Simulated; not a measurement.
# Na2WO4 (Fd-3m): Na_i (8-fold void), q = +1, part 2 of 2

How does the lattice of Na2WO4 (Fd-3m) respond to Na_i (8-fold void) at charge +1, and which states lie at the filling edge? The model is a cell of 56 host atoms with 1 Na put in.

Plane-wave PAW DFT, PBEsol; relaxation and single points of a defect supercell at fixed charge in a uniform background.

So far: Starting point; Relaxing the atoms, PBEsol.

**3. Single point**

Level of this step: plane-wave PAW DFT, PBEsol; single point of a charged defect supercell on the structure relaxed with PBEsol.

Defect states can disperse in a cell of this size, so the energy is taken again at a 2×2×2 shifted mesh, on the relaxed structure. This run also reports how far each state near the gap is spread.

The sampling is now a 2×2×2 shifted mesh.

qp1.point/input.yaml

```yaml
crystal:
  checkpoint: "../qp1.relax.run"
  host: checkpoint
total_charge: 1
basis:
  ecutwfc: 420
  xc_grid: 2
hamiltonian:
  xc: pbesol
kpoints:
  mp_grid: { grid: [2, 2, 2], shift: [0.5, 0.5, 0.5] }
scf:
  occupations: { method: fermi_dirac, width: 0.01 }
  max_iter: 60
output:
  forces: true
  eigenvalues: true
  charged_corrections:
    epsilon: 2.87
    static_epsilon: 6.09
    defect_position: [0.25, 0.25, 0.25]
  eigenstates: { localisation: true }
  populations: true
  band_densities: [{ bands: [v1, v1] }, { bands: [c1, c1] }]
  write_density: true
  write_potential: true
  volumetric_format: npy
  elf: true
checkpoint:
  read: "../qp1.relax.run"
  write: "../qp1.point.run"
  compress: false
  write_wavefunctions: false
  write_every: 100000
```

Command:

```sh
$ dft run input.yaml --threads 4 --pin off --max-ram 7536MiB --backend cpu --events-out ev --progress --plain --runs-dir out
```

Numbers of over 12 decimals in the logs are rounded to 6 here.

What it wrote:

```text
[...]
crystal.checkpoint: the structure is that of <dir>, a `relax` run, at its step 5: its result, under pbesol at a charge of 1 e; 57 atoms read, 0 with a starting moment; crystal.structure_sha256 for this input is
[...]
Crystal: 57 atoms, lattice volume = 755.835 Å³
Basis set: ecut = 420 eV, 14771 PW (Γ), exchange–correlation on 128×128×128 points (8 copies of the dense FFT grid, shifted against one another)
Bands: 285, of which v1, the nominal top of the filled ones, is band 228 counted from 1 (227 counted from 0)
Symmetry: 1 space group operations
[...]
k-points: 4 of 8 (time reversal used)
[...]
Stability of the state it starts from, as read at its close in the unpolarized treatment: not read negative (Ritz values of 1 − χ₀K, real part plus size of imaginary part, from 0.93 to 1.1, by its mixing steps under no symmetry)
[...]
iter 1 solved again at ethr=3.46e-8 eV; its pass at ethr=3.10e-3 eV (dr2=1.58e-4 eV) is discarded
[...]
SCF iter   5: F=-125135.219355 eV  HF=-125135.219355 eV  |F-HF|=3.64e-9  |Δ(HF+E_count)|=  4.07e-10  Δρ=2.22e-6  dr2=3.33e-8  ethr=2.19e-11  ⟨swp⟩=8.0  Hψ=6226  notcnv=0
SCF 1 converged in 5 iterations: F = -125135.219355 eV  dr2 = 3.33e-8
[...]
SCF converged after 5 iterations
Free energy (F): -125135.219355 eV
[...]
Internal energy: -125135.219355 eV  (E = F + TS)
E sigma→0 (E₀):  -125135.219355 eV
Fermi energy:    7.169260 eV
[...]
--- Forces (eV/Å), atoms counted from 1 ---
  atom   1  Na     0.00057239     0.00009906    -0.00088791
  atom   2  Na    -0.00054098     0.00184290     0.00165182
  [... 2 atoms left out ...]
  atom   5  Na    -0.00067150     0.00003090     0.00082989
  [... 3 atoms left out ...]
  atom   9  Na    -0.00004619    -0.00040467    -0.00013177
  [... 3 atoms left out ...]
  atom  13  Na    -0.00023414     0.00042665     0.00118463
  [... 24 atoms left out ...]
  atom  38  O      0.00299076     0.00275584     0.00242851
  [... 2 atoms left out ...]
  atom  41  O      0.00141545    -0.00280177    -0.00385502
  [... 3 atoms left out ...]
  atom  45  O     -0.00264520     0.00019037    -0.00208917
  [... 3 atoms left out ...]
  atom  49  O     -0.00204202    -0.00294073    -0.00025157
  [... 3 atoms left out ...]
  atom  53  O     -0.00061329    -0.00052952    -0.00034129
  [... 3 atoms left out ...]
  atom  57  Na     0.00166758    -0.00035984    -0.00015610
  max |Σ_I F_I| component: 2.83e-5 eV/Å
--- Charged-cell corrections in eV (Makov–Payne, q = +1.000 e, ε = 2.870 of the electrons, 6.090 with the ions) ---
[...]
E_corr1          = +0.781392  (monopole, q²α_M/2εL)
  F Makov-Payne    = n/a  (the rows are of the electrons' constant alone; dft place-levels tells what screens the charge)
[...]
--- Band table (eV) ---
[...]
[... further k-points left out ...]
--- Löwdin populations: 57 sites ---
  site symbol       q [e]
     0     Na      8.2505
     1     Na      8.2590
  [... 2 atoms left out ...]
     4     Na      8.2506
  [... 3 atoms left out ...]
     8     Na      8.2506
  [... 3 atoms left out ...]
    12     Na      8.2505
  [... 24 atoms left out ...]
    37      O      6.7385
  [... 2 atoms left out ...]
    40      O      6.7790
  [... 3 atoms left out ...]
    44      O      6.7782
  [... 3 atoms left out ...]
    48      O      6.7782
  [... 3 atoms left out ...]
    52      O      6.7783
  [... 3 atoms left out ...]
    56     Na      8.2376
  spilling = 0.004522 (of n_electrons = 456.000000)
--- Band densities, each state counted as filled ---
  window                                       electrons  max residual (eV)  cut levels
  bands: [v1, v1]                               2.000000             2.8e-9           0
  bands: [c1, c1]                               2.000000             6.5e-5           0
```

The job ended after 59 s (4 threads of Arm Neoverse V1, shared host; peak memory 3.9 GiB).

Under PBEsol at a 2×2×2 shifted mesh the largest force component on this structure is 0.01 eV/Å.

From eigenstates.tsv, first k-point; energies on the run's zero. The participation number counts the atoms that a state is spread over, of 57; bands count from 0.

| spin | band | energy (eV) | occupation | participation | largest share on | share |
| --- | --- | --- | --- | --- | --- | --- |
| both | 222 | 4.452 | 2.00 | 22.1 | O40 | 0.12 |
| both | 223 | 4.452 | 2.00 | 21.9 | O40 | 0.12 |
| both | 224 | 4.470 | 2.00 | 26.8 | O28 | 0.05 |
| both | 225 | 4.520 | 2.00 | 25.5 | O40 | 0.09 |
| both | 226 | 4.520 | 2.00 | 25.5 | O40 | 0.09 |
| both | 227 | 4.536 | 2.00 | 21.5 | O36 | 0.08 |
| both | 228 | 9.800 | 0.00 | 18.3 | W19 | 0.10 |
| both | 229 | 9.831 | 0.00 | 15.3 | W23 | 0.19 |
| both | 230 | 9.832 | 0.00 | 15.6 | W21 | 0.14 |
| both | 231 | 9.851 | 0.00 | 19.0 | W24 | 0.13 |
| both | 232 | 9.851 | 0.00 | 19.3 | W24 | 0.13 |

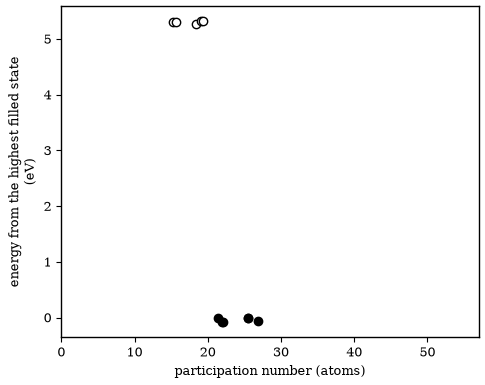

States next to the filling edge at the first k-point: energy against spread. Filled marks are occupied, open marks empty.

Under PBEsol at the first k-point of a 2×2×2 shifted mesh, the highest filled state is spread over 21 of 57 atoms, and the lowest empty one, 5.26 eV above it, is spread over 18 of 57 atoms.

Valence electrons by atom (Löwdin), nearest atoms first, with the excess over far atoms of the same element, which can also hold differences between inequivalent host sites (the log counts sites from 0):

| atom | distance from the centre (Å) | electrons | excess |
| --- | --- | --- | --- |
| Na57 | 0.01 | 8.238 | -0.021 |
| O41 | 2.13 | 6.779 | 0.051 |
| O53 | 2.14 | 6.778 | 0.051 |
| O49 | 2.14 | 6.778 | 0.051 |
| O45 | 2.14 | 6.778 | 0.051 |
| Na5 | 2.35 | 8.251 | -0.008 |
| Na9 | 2.35 | 8.251 | -0.008 |
| Na13 | 2.35 | 8.251 | -0.008 |

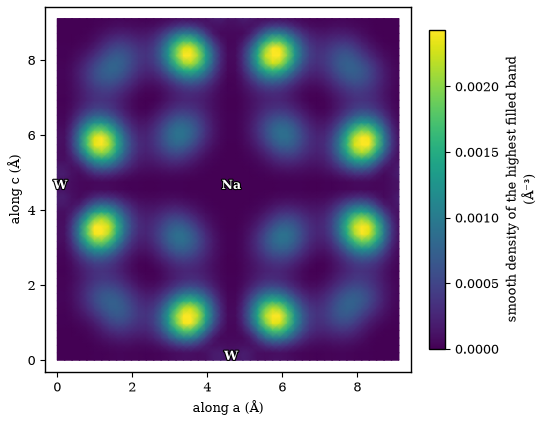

Smooth density of the highest filled band in the ac plane at fractional y = 0.250, through the centre, with atoms of W and Na within 0.45 Å of it.

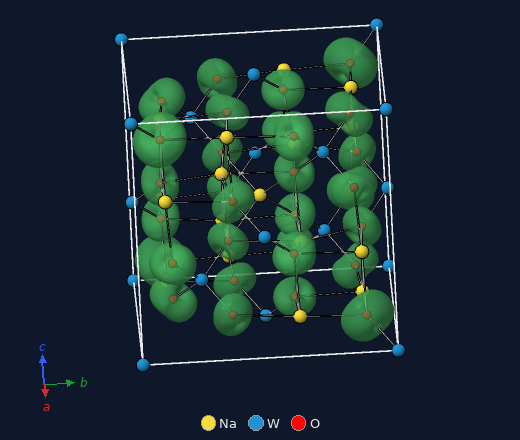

Surface of smooth density of the highest filled band = 0.0077 Å⁻³, which holds about 70 % of the integral of its size. Bonds to atoms that aren't drawn are left out.

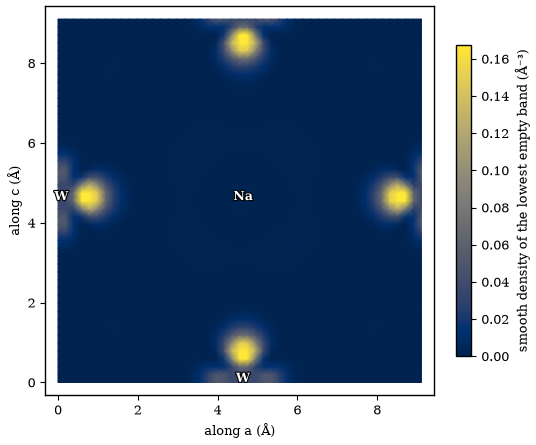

Smooth density of the lowest empty band in the ac plane at fractional y = 0.250, through the centre, with atoms of W and Na within 0.45 Å of it.

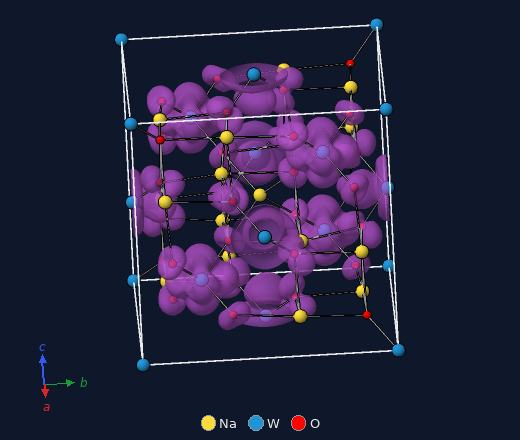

Surface of smooth density of the lowest empty band = 0.0073 Å⁻³, which holds about 70 % of the integral of its size. Bonds to atoms that aren't drawn are left out.

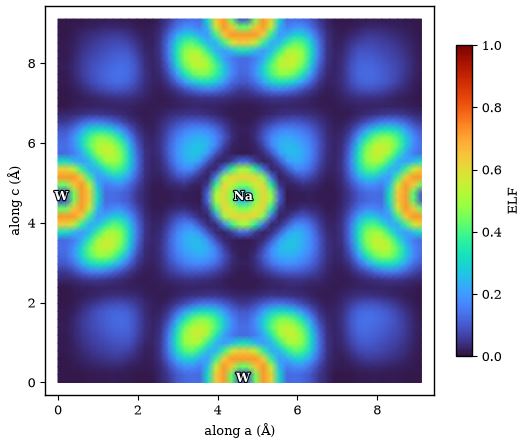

ELF in the ac plane at fractional y = 0.250, through the centre, with atoms of W and Na within 0.45 Å of it. It is the smooth field of the valence electrons, not physical close to the nuclei.

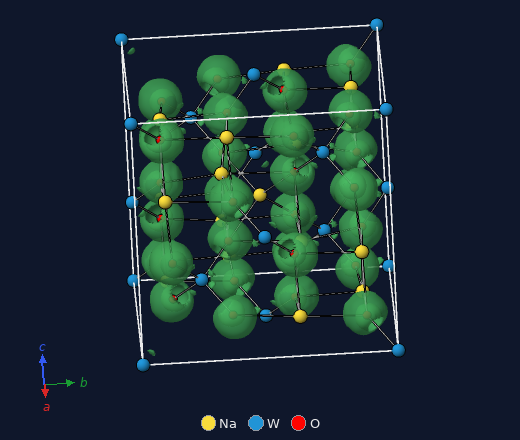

Surface of ELF = 0.79. Bonds to atoms that aren't drawn are left out.

From the caveats of place-levels on the PBEsol run of this state at a 2×2×2 shifted mesh, each cut to its opening words:

- charge +1: it parts from the run at its places by a charge that spreads by about 3.6 Å along one vector (1.6 Å or more is wide), by its potential at epsilon 2.87, taken [...]

**4. What came out**

```
charge                                                                 : +1
total moment                                                           : none, the run has no spin polarisation
energy gained in the first finished relaxation of this state as set up : 3.27 eV, from the start as set up
largest displacement from the places given at the start                : 0.38 Å
neighbours of Na57                                                     : O 2.14, O 2.14, O 2.14, O 2.14, Na 2.35, Na 2.35, Na 2.35, Na 2.35 Å
highest filled state at the first k-point                              : spread over 21 of 57 atoms
lowest empty state at the first k-point                                : 5.26 eV above it, spread over 18 of 57 atoms
```

What this shows: At charge +1 the cell relaxes by 3.27 eV from its start (a figure that depends in part on that start) in its first finished relaxation; after the last one (PBEsol) atoms stand up to 0.38 Å from the places given at the start; at the first k-point the highest filled state is spread over 21 of 57 atoms and the lowest empty one lies 5.26 eV above it. place-levels (PBEsol) holds charge +1 at 0 μB, and puts (+1/0) at 4.92 eV (no change of the lowest state) above the valence top, with a gap of 4.98 eV. The energy fell by 3.269 eV from the randomly displaced start; against the sites as typed, Na1 ends farthest off, by 0.38 Å, once the mean shift is taken out. Against a neutral run at the same places, place-levels reads the difference in charge as wide (3.56 Å where it is widest against the cell, wide from 1.58 Å); the carrier so read can be that of either run. What this leaves open: PBEsol makes the gap too small and tends to spread out bound carriers; spin–orbit coupling, which can matter with heavy atoms, is left out.

[Logs are printed without paths, hosts, clocks, repeated set-up lines and the standing remarks that a program may print on its own settings, such as how far it seeks lower states.]

[Hosts, paths, dates, database ids (printed as entryN), source tags and the programs' standing remarks are cut or masked in the printed files.]

[A defect's name tells the site on which it was built; relaxed atoms can leave that site.]

[For some hosts the program warned that the k-mesh of the response run may be too coarse for force constants and the static dielectric constant; such warnings are not shown here.]
